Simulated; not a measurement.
## Run report: ZnSe, geometry relaxation (part 1 of 2)

ZnSe (slab, 8 atoms in the cell), computed with DFT r2SCAN, scalar-relativistic, plane waves, PAW, no spin polarisation.

The structure derives from an entry of the Crystallography Open Database. It belongs to a series of runs on one base structure; here: (1 1 1) slab, atoms relaxed.

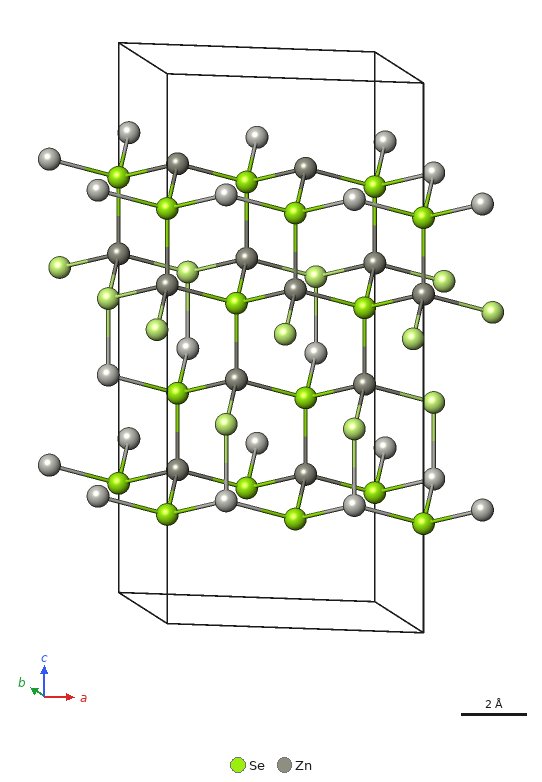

Fig. 1: The structure as given in the input (ball-and-stick view of the 2 × 1 repeat of the cell, with the vacuum cut short, seen slightly off an axis; neighbours outside the cell are drawn fainter). An atom can appear more than once, as a periodic image.

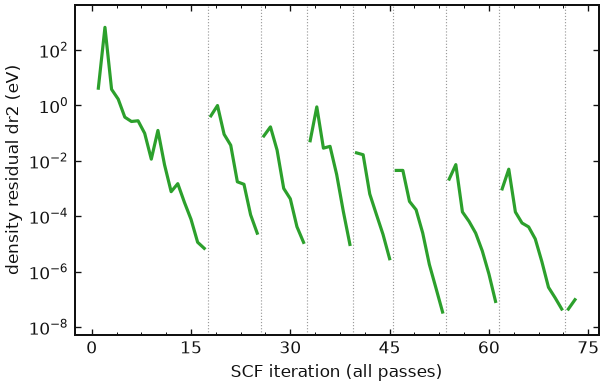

Fig. 2: Convergence of the self-consistent field: density residual dr2 against the SCF iteration. Dotted lines part the SCF passes that the log prints in full.

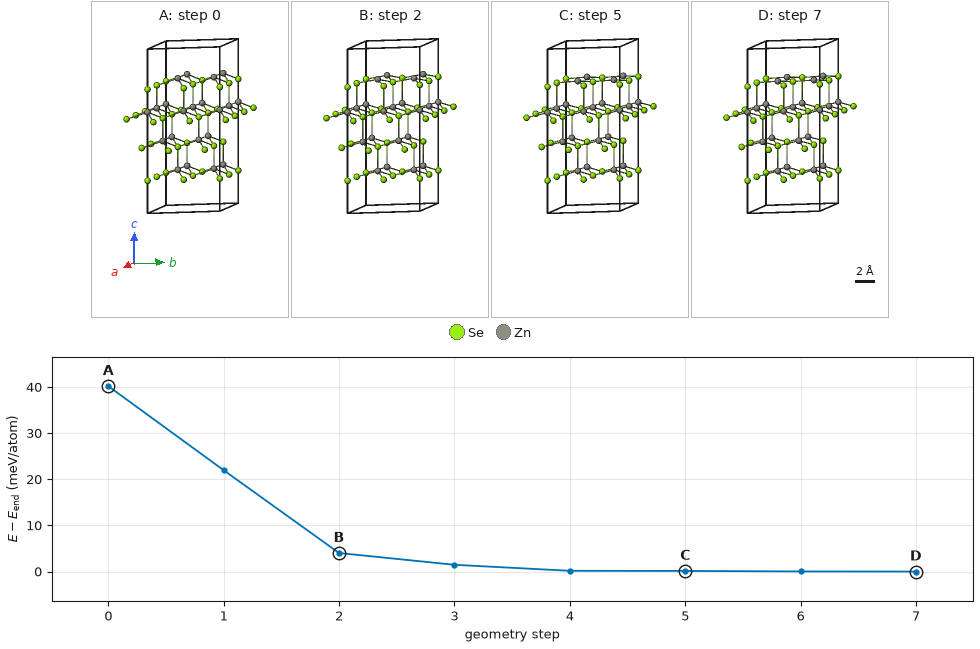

Fig. 3: Frames of the relaxation (ball-and-stick view of the 2 × 2 repeat of the cell, with the vacuum cut short, with bonded neighbours outside it, seen slightly off an axis) above the curves, on which the letters mark them (the first geometry is step 0 here and step 1 in the log).

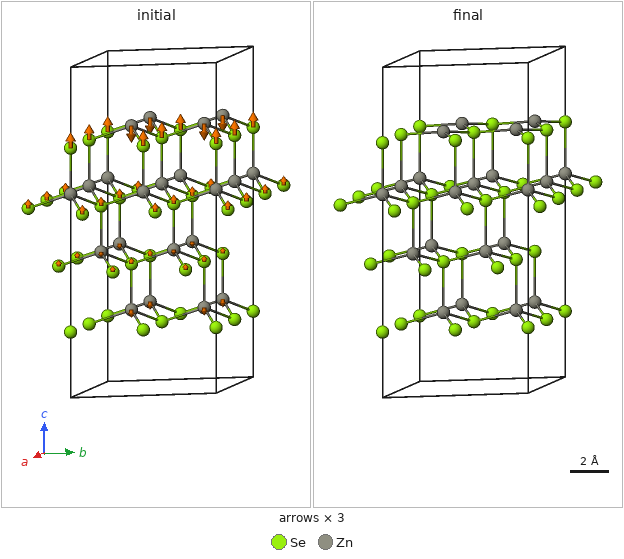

Fig. 4: Before (left) and after (right) the relaxation, at one scale (ball-and-stick view of the 2 × 2 repeat of the cell, with the vacuum cut short, with bonded neighbours outside it, seen slightly off an axis). The orange arrows give the displacements, magnified 3 times. The largest move is that of Zn8, 0.31 Å. Largest moves by element: Zn 0.31 Å, Se 0.29 Å. The cell doesn't change. Among the contacts that change: Zn6–Se7 2.453 → 2.759 Å, Zn4–Se5 2.453 → 2.718 Å, Zn2–Se3 2.453 → 2.704 Å, Se7–Zn8 2.453 → 2.324 Å. Among the angles that change: Zn6–Se7–Zn8 109.5° → 95.5°, Zn8–Se7–Zn8 109.5° → 119.1°, Se7–Zn8–Se7 109.5° → 119.1°. Over 7 geometry steps the energy falls by 40.2 meV per atom. The largest force component goes from 0.99 to 0.011 eV/Å. (Atoms are counted from 1 in the order of the input.)

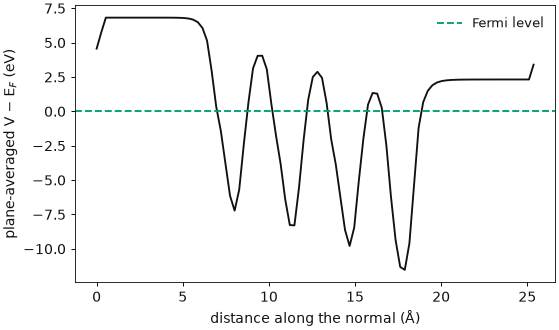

Fig. 5: Plane average of the electrostatic potential energy of an electron across the cell, from the Fermi level. The vacuum level lies 2.32 eV above the Fermi level on the upper side and 6.82 eV on the lower.

The input that produced these results follows, with the program's output.

The input
```yaml
crystal:
  lattice:
    - [4.00638957, 0.0, 0.0]
    - [-2.003194785, 3.4696351451, 0.0]
    - [0.0, 0.0, 25.6314110039]
  atoms:
    - { symbol: Se, position: [0.0, 0.0, 0.2926097201] }
    - { symbol: Zn, position: [0.3333333333, 0.6666666667, 0.324515917] }
    - { symbol: Se, position: [0.3333333333, 0.6666666667, 0.4202345077] }
    - { symbol: Zn, position: [0.6666666667, 0.3333333333, 0.4521407046] }
    - { symbol: Se, position: [0.6666666667, 0.3333333333, 0.5478592954] }
    - { symbol: Zn, position: [0.0, 0.0, 0.5797654923] }
    - { symbol: Se, position: [0.0, 0.0, 0.675484083] }
    - { symbol: Zn, position: [0.3333333333, 0.6666666667, 0.7073902799] }
basis:
  ecutwfc: 500
kpoints:
  mp_grid: { grid: [9, 9, 1] }
hamiltonian:
  xc: r2scan
scf:
  occupations: { method: gaussian, width: 0.05 }
output:
  forces: true
  eigenvalues: true
relax:
  adjacent_minimum: "off"
  f_tol: 0.02
  max_steps: 60
efield:
  axis: 3
  dipole_correction: true
  ramp_width: 0.04
```

Launch command:
```bash
dft run input.yaml --threads 2 --pin off --max-ram 5120MiB --backend cpu --events-out ev --progress --plain --runs-dir out
```

The program's output
```
Engine: dft, aarch64-unknown-linux-gnu
Pseudopotentials: kind: paw
Pseudopotential: Se, paw, valence charge 16, recommended cutoff 500 eV (meta_gga), Se.paw
Pseudopotential: Zn, paw, valence charge 12, recommended cutoff 500 eV (meta_gga), Zn.paw
Functional definition: r2SCAN
  parameter k0 = 0.174
  parameter k1 = 0.065
  parameter a1 = 4.9479
  exchange = r2scan_x(k0 = k0, k1 = k1, a1 = a1)
  correlation = r2scan_c
Crystal: 8 atoms, lattice volume = 356.295 Å³
Basis set: ecut = 500 eV, 9123 PW (Γ), exchange–correlation on 120×120×768 points (64 copies of the dense FFT grid, shifted against one another)
Bands: 68, of which v1, the nominal top of the filled ones, is band 56 counted from 1 (55 counted from 0)
Symmetry: 6 space group operations
Space group: P3m1 (ITA 156), of the structure as read, at distance tolerance 7.1e-5 Å
k-points: 12 of 81 (time reversal used)
Non-local potential: Se, projectors of the file, l = 0: 2, l = 1: 2, l = 2: 3, l = 3: 1
Non-local potential: Zn, projectors of the file, l = 0: 2, l = 1: 2, l = 2: 3, l = 3: 1
PAW form: soft (Blöchl's): semilocal exchange-correlation on the pseudo side does not see the compensation charge
PAW frozen core: Se, regenerated for the run's functional (the file was generated under x = pbe(κ = 0.804, μ = 0.2195149727645171), c = pbe(β = 0.06672455060314922))
PAW frozen core: Zn, regenerated for the run's functional (the file was generated under x = pbe(κ = 0.804, μ = 0.2195149727645171), c = pbe(β = 0.06672455060314922))
PAW one-centre angular grid: Se, 590 points (default); XC on 160 Gauss nodes
PAW one-centre angular grid: Zn, 590 points (default); XC on 261 of its mesh's 2673 points in the sphere
Initial density: superposition of atomic densities (neutral atoms: chi_scale 0, normalization atom), corrected by the library's trained network
Initial wavefunctions: pseudopotential atomic-orbital guess
Functional: x = r2scan, c = r2scan; τ floored in thin density (d = 2e-4 eV/Å³)
SCF iter   1: F=—  HF=-35220.048488 eV  |F-HF|=—  |Δ(HF+E_count)|=         —  Δρ=1.23e-2  dr2=4.19e0  dr2_τ=2.46e-2  ethr=1.77e-3  p=0.220 e·Å  D=1.12e-1 V/Å  ΔV_dip=-2.86 eV  dr2_dipole=3.57e0  V_vac-E_F(+/−)=3.45/6.31 eV  ⟨swp⟩=8.8  Hψ=3704  notcnv=0  defer=47
efield: sawtooth ramp at fractional position 0.9800 (placed from the atoms, in the widest stretch of the axis that holds none; the zero of the levels goes with the place), width 0.0400; the density the first Hamiltonian is built on has a dipole p = 0.220 e·Å; the dipole correction subtracts the counter field D = 1.12e-1 V/Å, which shifts the + side's vacuum level by -2.86 eV against the − side's; the planar-averaged density in the ramp window peaks in size at 3.5e-5 e/Å³
preconditioner: auto → Resta (q_TF=auto, 2.250 Å⁻¹)  ε∞=3.2  [insulator: Δε(μ)=0.146 eV  Ē_g=11.318 eV  σ=0.050 eV  W_gap=0.96  n_scr=84 (ndim 8)  ℏωp=16.7 eV  f_vac=0.478  D(μ)=0.09/eV (n_scr^D=0)  ε∞_Penn≈3.2  vacuum switching on, ρ_ref=9.3e-3 e/Å³]
SCF iter   2: F=—  HF=-35235.845418 eV  |F-HF|=—  |Δ(HF+E_count)|=    1.58e1  Δρ=6.15e-2  dr2=6.59e2  dr2_τ=4.70e-1  ethr=1.77e-3  p=0.853 e·Å  D=4.33e-1 V/Å  ΔV_dip=-11.10 eV  dr2_dipole=6.60e2  V_vac-E_F(+/−)=-1.57/9.53 eV  ⟨swp⟩=4.4  Hψ=1490  notcnv=0  defer=56  recentre
preconditioner: auto → LDOS  [metal: Δε(μ)=0.022 eV  Ē_g=10.156 eV  σ=0.050 eV  W_gap=0.23  n_scr=84 (ndim 8)  ℏωp=16.7 eV  f_vac=0.478  D(μ)=6.44/eV (n_scr^D=14)  β→1.0]
SCF iter   3: F=—  HF=-35220.006301 eV  |F-HF|=—  |Δ(HF+E_count)|=    1.58e1  Δρ=1.05e-2  dr2=3.81e0  dr2_τ=6.75e-4  ethr=1.77e-3  p=0.227 e·Å  D=1.15e-1 V/Å  ΔV_dip=-2.95 eV  dr2_dipole=3.28e0  V_vac-E_F(+/−)=3.40/6.35 eV  ⟨swp⟩=3.0  Hψ=1290  notcnv=0  defer=73
SCF iter   4: F=—  HF=-35219.871580 eV  |F-HF|=—  |Δ(HF+E_count)|=   1.35e-1  Δρ=8.33e-3  dr2=1.69e0  dr2_τ=9.10e-4  ethr=1.77e-3  p=0.261 e·Å  D=1.32e-1 V/Å  ΔV_dip=-3.39 eV  dr2_dipole=1.47e0  V_vac-E_F(+/−)=3.18/6.58 eV  ⟨swp⟩=1.8  Hψ=977  notcnv=0  defer=69
SCF iter   5: F=—  HF=-35219.800775 eV  |F-HF|=—  |Δ(HF+E_count)|=   7.08e-2  Δρ=4.15e-3  dr2=3.77e-1  dr2_τ=5.21e-4  ethr=1.51e-3  p=0.310 e·Å  D=1.58e-1 V/Å  ΔV_dip=-4.04 eV  dr2_dipole=2.84e-1  V_vac-E_F(+/−)=2.96/7.00 eV  ⟨swp⟩=1.8  Hψ=877  notcnv=0  defer=71
SCF iter   6: F=—  HF=-35219.808720 eV  |F-HF|=—  |Δ(HF+E_count)|=   7.94e-3  Δρ=2.96e-3  dr2=2.63e-1  dr2_τ=6.07e-4  ethr=3.37e-4  p=0.323 e·Å  D=1.64e-1 V/Å  ΔV_dip=-4.21 eV  dr2_dipole=1.94e-1  V_vac-E_F(+/−)=2.64/6.84 eV  ⟨swp⟩=2.5  Hψ=931  notcnv=0  defer=72
SCF iter   7: F=—  HF=-35219.805996 eV  |F-HF|=—  |Δ(HF+E_count)|=   2.72e-3  Δρ=2.33e-3  dr2=2.79e-1  dr2_τ=9.17e-5  ethr=2.35e-4  p=0.325 e·Å  D=1.65e-1 V/Å  ΔV_dip=-4.23 eV  dr2_dipole=2.11e-1  V_vac-E_F(+/−)=2.62/6.85 eV  ⟨swp⟩=2.6  Hψ=929  notcnv=0  defer=71
SCF iter   8: F=—  HF=-35219.797123 eV  |F-HF|=—  |Δ(HF+E_count)|=   8.87e-3  Δρ=1.27e-3  dr2=9.85e-2  dr2_τ=5.70e-5  ethr=2.35e-4  p=0.329 e·Å  D=1.67e-1 V/Å  ΔV_dip=-4.28 eV  dr2_dipole=6.97e-2  V_vac-E_F(+/−)=2.68/6.96 eV  ⟨swp⟩=2.0  Hψ=809  notcnv=0  defer=71
SCF iter   9: F=—  HF=-35219.794133 eV  |F-HF|=—  |Δ(HF+E_count)|=   2.99e-3  Δρ=4.93e-4  dr2=1.15e-2  dr2_τ=1.12e-5  ethr=8.79e-5  p=0.330 e·Å  D=1.68e-1 V/Å  ΔV_dip=-4.30 eV  dr2_dipole=1.25e-2  V_vac-E_F(+/−)=2.74/7.04 eV  ⟨swp⟩=2.2  Hψ=811  notcnv=0  defer=71
SCF iter  10: F=—  HF=-35219.796108 eV  |F-HF|=—  |Δ(HF+E_count)|=   1.97e-3  Δρ=1.05e-3  dr2=1.25e-1  dr2_τ=1.31e-4  ethr=1.02e-5  p=0.324 e·Å  D=1.64e-1 V/Å  ΔV_dip=-4.21 eV  dr2_dipole=1.12e-1  V_vac-E_F(+/−)=2.82/7.03 eV  ⟨swp⟩=2.4  Hψ=1331  notcnv=0  defer=75  recentre
SCF iter  11: F=—  HF=-35219.794297 eV  |F-HF|=—  |Δ(HF+E_count)|=   1.81e-3  Δρ=4.11e-4  dr2=7.20e-3  dr2_τ=9.22e-6  ethr=1.02e-5  p=0.315 e·Å  D=1.60e-1 V/Å  ΔV_dip=-4.10 eV  dr2_dipole=5.12e-3  V_vac-E_F(+/−)=2.88/6.98 eV  ⟨swp⟩=1.7  Hψ=853  notcnv=0  defer=76
SCF iter  12: F=—  HF=-35219.794507 eV  |F-HF|=—  |Δ(HF+E_count)|=   2.10e-4  Δρ=2.92e-4  dr2=7.69e-4  dr2_τ=2.26e-6  ethr=6.43e-6  p=0.314 e·Å  D=1.60e-1 V/Å  ΔV_dip=-4.09 eV  dr2_dipole=8.91e-5  V_vac-E_F(+/−)=2.91/6.99 eV  ⟨swp⟩=1.7  Hψ=786  notcnv=0  defer=76
SCF iter  13: F=—  HF=-35219.794682 eV  |F-HF|=—  |Δ(HF+E_count)|=   1.75e-4  Δρ=2.04e-4  dr2=1.50e-3  dr2_τ=2.41e-6  ethr=6.86e-7  p=0.313 e·Å  D=1.59e-1 V/Å  ΔV_dip=-4.07 eV  dr2_dipole=1.12e-3  V_vac-E_F(+/−)=2.93/7.01 eV  ⟨swp⟩=1.7  Hψ=817  notcnv=0  defer=76  recentre
SCF iter  14: F=—  HF=-35219.794612 eV  |F-HF|=—  |Δ(HF+E_count)|=   7.04e-5  Δρ=1.97e-4  dr2=3.19e-4  dr2_τ=5.57e-7  ethr=6.86e-7  p=0.313 e·Å  D=1.59e-1 V/Å  ΔV_dip=-4.07 eV  dr2_dipole=1.29e-5  V_vac-E_F(+/−)=2.93/7.00 eV  ⟨swp⟩=1.2  Hψ=770  notcnv=0  defer=76
SCF iter  15: F=—  HF=-35219.794662 eV  |F-HF|=—  |Δ(HF+E_count)|=   5.04e-5  Δρ=7.98e-5  dr2=7.75e-5  dr2_τ=7.30e-8  ethr=2.85e-7  p=0.311 e·Å  D=1.58e-1 V/Å  ΔV_dip=-4.05 eV  dr2_dipole=5.53e-6  V_vac-E_F(+/−)=2.95/7.00 eV  ⟨swp⟩=2.0  Hψ=1163  notcnv=0  defer=76
SCF iter  16: F=—  HF=-35219.794667 eV  |F-HF|=—  |Δ(HF+E_count)|=   4.97e-6  Δρ=1.97e-5  dr2=1.15e-5  dr2_τ=6.52e-9  ethr=6.92e-8  p=0.311 e·Å  D=1.58e-1 V/Å  ΔV_dip=-4.04 eV  dr2_dipole=1.08e-6  V_vac-E_F(+/−)=2.96/7.01 eV  ⟨swp⟩=2.0  Hψ=1163  notcnv=0  defer=76
SCF iter  17: F=-35219.794655 eV  HF=-35219.794667 eV  |F-HF|=1.14e-5  |Δ(HF+E_count)|=   5.14e-7  Δρ=1.02e-5  dr2=6.93e-6  dr2_τ=9.78e-9  ethr=8.93e-9  p=0.310 e·Å  D=1.58e-1 V/Å  ΔV_dip=-4.04 eV  dr2_dipole=5.91e-6  V_vac-E_F(+/−)=2.97/7.01 eV  ⟨swp⟩=14.1  Hψ=3939  notcnv=0
SCF 1 converged in 17 iterations: F = -35219.794655 eV  dr2 = 6.93e-6
  greatest PAW one-centre occupation: 1.000 electrons in one spin orbital (limit 2), on the Se atom at site 0 (counted from 0), in its partial waves of l = 2
relax step   1: F+E_penalty+E_count = -35219.79465518 eV  Δ(F+E_penalty+E_count) = +0.000e0 eV  max|allowed force component| = 9.921e-1 eV/Å  Δτ_max = 0.0000 Å  (17 SCF iters, dr2 threshold 1.00e-5 eV, accepted)
Initial density: handed on by an earlier stage of this run
Initial wavefunctions: those handed on with the density
iter 1 solved again at ethr=3.75e-4 eV; its pass at ethr=3.10e-3 eV (dr2=4.20e-1 eV) is discarded
SCF iter   1: F=—  HF=-35219.868337 eV  |F-HF|=—  |Δ(HF+E_count)|=         —  Δρ=3.07e-3  dr2=4.20e-1  dr2_τ=8.33e-2  ethr=3.75e-4  p=0.310 e·Å  D=1.58e-1 V/Å  ΔV_dip=-4.04 eV  dr2_dipole=3.67e-1  V_vac-E_F(+/−)=2.74/6.78 eV  ⟨swp⟩=1.1  Hψ=2732  notcnv=0  defer=74
efield: sawtooth ramp at fractional position 0.9800 (handed on by an earlier solve), width 0.0400; the density the first Hamiltonian is built on has a dipole p = 0.310 e·Å; the dipole correction subtracts the counter field D = 1.58e-1 V/Å, which shifts the + side's vacuum level by -4.04 eV against the − side's; the planar-averaged density in the ramp window peaks in size at 4.5e-6 e/Å³
preconditioner: auto → LDOS  [insulator: Δε(μ)=0.084 eV  Ē_g=11.009 eV  σ=0.050 eV  W_gap=0.73  n_scr=84 (ndim 8)  ℏωp=16.7 eV  f_vac=0.479  D(μ)=1.69/eV (n_scr^D=6)  ε∞_Penn≈3.3  β→1.0]
SCF iter   2: F=—  HF=-35219.962154 eV  |F-HF|=—  |Δ(HF+E_count)|=   9.38e-2  Δρ=3.67e-3  dr2=9.90e-1  dr2_τ=2.04e-3  ethr=3.75e-4  p=0.353 e·Å  D=1.79e-1 V/Å  ΔV_dip=-4.59 eV  dr2_dipole=8.74e-1  V_vac-E_F(+/−)=2.57/7.16 eV  ⟨swp⟩=3.0  Hψ=1212  notcnv=0  defer=74  recentre
SCF iter   3: F=—  HF=-35219.944881 eV  |F-HF|=—  |Δ(HF+E_count)|=   1.73e-2  Δρ=1.31e-3  dr2=9.05e-2  dr2_τ=5.61e-5  ethr=3.75e-4  p=0.322 e·Å  D=1.63e-1 V/Å  ΔV_dip=-4.19 eV  dr2_dipole=7.14e-2  V_vac-E_F(+/−)=2.69/6.87 eV  ⟨swp⟩=2.0  Hψ=1006  notcnv=0  defer=79
SCF iter   4: F=—  HF=-35219.942460 eV  |F-HF|=—  |Δ(HF+E_count)|=   2.42e-3  Δρ=9.41e-4  dr2=3.65e-2  dr2_τ=1.68e-4  ethr=8.08e-5  p=0.339 e·Å  D=1.72e-1 V/Å  ΔV_dip=-4.41 eV  dr2_dipole=2.39e-2  V_vac-E_F(+/−)=2.65/7.06 eV  ⟨swp⟩=2.0  Hψ=889  notcnv=0  defer=79
SCF iter   5: F=—  HF=-35219.940719 eV  |F-HF|=—  |Δ(HF+E_count)|=   1.74e-3  Δρ=4.54e-4  dr2=1.75e-3  dr2_τ=6.87e-6  ethr=3.26e-5  p=0.336 e·Å  D=1.71e-1 V/Å  ΔV_dip=-4.38 eV  dr2_dipole=4.88e-4  V_vac-E_F(+/−)=2.65/7.03 eV  ⟨swp⟩=1.8  Hψ=987  notcnv=0  defer=73
SCF iter   6: F=—  HF=-35219.940610 eV  |F-HF|=—  |Δ(HF+E_count)|=   1.09e-4  Δρ=2.46e-4  dr2=1.42e-3  dr2_τ=2.54e-6  ethr=1.56e-6  p=0.336 e·Å  D=1.71e-1 V/Å  ΔV_dip=-4.38 eV  dr2_dipole=8.18e-4  V_vac-E_F(+/−)=2.64/7.02 eV  ⟨swp⟩=2.0  Hψ=1131  notcnv=0  defer=73
SCF iter   7: F=—  HF=-35219.940524 eV  |F-HF|=—  |Δ(HF+E_count)|=   8.60e-5  Δρ=8.44e-5  dr2=1.13e-4  dr2_τ=4.61e-7  ethr=1.27e-6  p=0.336 e·Å  D=1.71e-1 V/Å  ΔV_dip=-4.37 eV  dr2_dipole=7.58e-5  V_vac-E_F(+/−)=2.64/7.01 eV  ⟨swp⟩=2.0  Hψ=1068  notcnv=0  defer=73
SCF iter   8: F=-35219.940496 eV  HF=-35219.940529 eV  |F-HF|=3.28e-5  |Δ(HF+E_count)|=   4.56e-6  Δρ=2.95e-5  dr2=2.45e-5  dr2_τ=5.30e-8  ethr=5.49e-8  p=0.336 e·Å  D=1.71e-1 V/Å  ΔV_dip=-4.37 eV  dr2_dipole=1.53e-5  V_vac-E_F(+/−)=2.64/7.01 eV  ⟨swp⟩=10.7  Hψ=3876  notcnv=0
SCF 2 converged in 8 iterations: F = -35219.940496 eV  dr2 = 2.45e-5
[... from here on the iterations of each SCF are left out, up to the last one ...]
relax step   2: F+E_penalty+E_count = -35219.94049581 eV  Δ(F+E_penalty+E_count) = -1.458e-1 eV  max|allowed force component| = 6.658e-1 eV/Å  Δτ_max = 0.0920 Å  (8 SCF iters, dr2 threshold 6.15e-5 eV, accepted)
efield: sawtooth ramp at fractional position 0.9800 (handed on by an earlier solve), width 0.0400; the density the first Hamiltonian is built on has a dipole p = 0.336 e·Å; the dipole correction subtracts the counter field D = 1.71e-1 V/Å, which shifts the + side's vacuum level by -4.37 eV against the − side's; the planar-averaged density in the ramp window peaks in size at 6.6e-6 e/Å³
preconditioner: auto → LDOS  [insulator: Δε(μ)=0.159 eV  Ē_g=10.991 eV  σ=0.050 eV  W_gap=0.83  n_scr=84 (ndim 8)  ℏωp=16.7 eV  f_vac=0.476  D(μ)=1.05/eV (n_scr^D=4)  ε∞_Penn≈3.3  β→1.0]
SCF 3 converged in 7 iterations: F = -35220.084066 eV  dr2 = 1.14e-5
```

The r2SCAN relaxation behind this (8 atoms in its input) took 5.1 min of wall time on 2 threads of Arm Neoverse V2, with a peak memory of 1.3 GiB. The host was shared with other jobs. The program was a development build.
